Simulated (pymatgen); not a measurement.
# SrMn₇O₁₂: X-ray and neutron lines compared

SrMn₇O₁₂, trigonal, space group R3̄ (No. 148), with a = 10.684 Å and c = 6.493 Å (computed by DFT). The two patterns below are simulations from the same structure, for Cr Kα radiation (2.2910 Å) and neutrons of 2.52 Å (without magnetic scattering). The axis d doesn’t depend on the wavelength, so lines of the same planes stand at the same place.

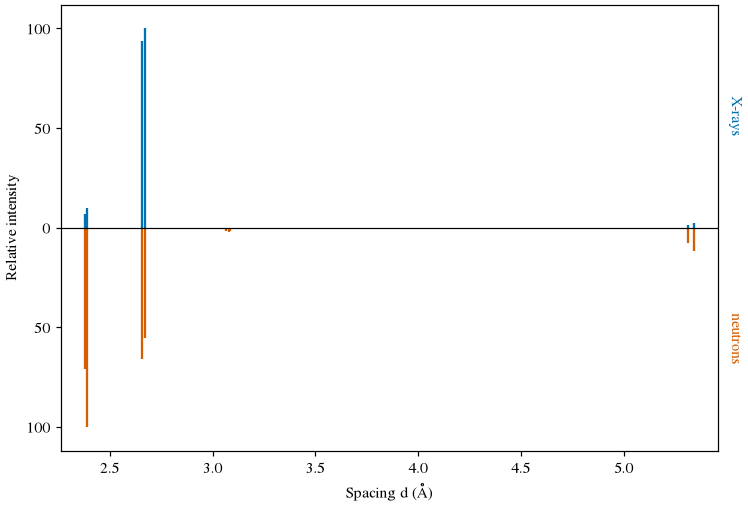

In the range that both cover, (220) (d = 2.671 Å) is the strongest line with X-rays and (131) (d = 2.387 Å) with neutrons. (131) goes from 10 % with X-rays to 100 % with neutrons. (220) goes from 100 % with X-rays to 56 % with neutrons. X-rays scatter from electrons, so Sr with 38 of them outweighs O with 8, and the atoms' scattering falls off towards small d. Neutrons scatter from nuclei, without such a fall-off, and with scattering lengths that have nothing to do with the number of electrons: 7.0 fm for Sr, −3.7 fm for Mn and 5.8 fm for O. The negative sign of Mn means a phase opposite to that of the other nuclei. The X-ray pattern was computed with B factors of 0.3 to 0.4 Å², the neutron pattern with B factors of 0.3 to 0.5 Å². Both patterns are scaled to their strongest line in the range shown; lines under about 0.5 % are missing. Whether SrMn₇O₁₂ takes this structure at room conditions isn't tested here.

What the underlying runs cost (pymatgen, SrMn7O12), all on 1 thread of Arm Neoverse V2, shared host:

| run | wall time |
| --- | --- |
| X-ray powder pattern | 1.3 s |
| neutron powder pattern | 1.3 s |
